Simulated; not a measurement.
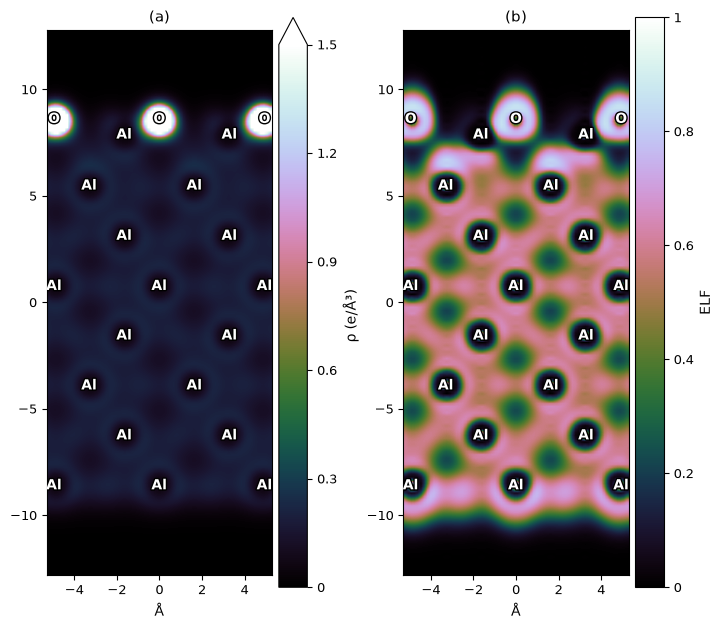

*Al8O (slab). (a) valence charge density (pseudo); (b) electron localisation function on the (110) plane of the calculation cell, a cut from vacuum to vacuum.*

A point of a scan over the structure, not its minimum; PAW files of the earlier set (soft_1).

Computed with DFT PBE, scalar-relativistic, plane waves, PAW.

In a PAW calculation such maps are meaningful between the atoms, not at the nuclei.

What does the map show?

Answer. The plane passes through Al and O nuclei. Al–O (1.80 Å): ρ at the midpoint is about 0.73 e/Å³; the ELF peaks at about 0.85 in the valence shell of O, 0.7 Å from its nucleus, and is about 0.80 at the midpoint. The density dies away to nearly zero in the vacuum. The ELF also peaks beside O, away from the bonds: lone-pair regions.

Metal or insulator at this level of theory?

Answer. It is gapless in this calculation (a metal or semimetal).

Time and hardware: the PBE relaxation behind this (9 atoms in its input) needed 30 s of wall time on one thread of Arm Neoverse V2, with a peak memory of 0.38 GiB. The host was shared, so the time is rough. The program was a development build.
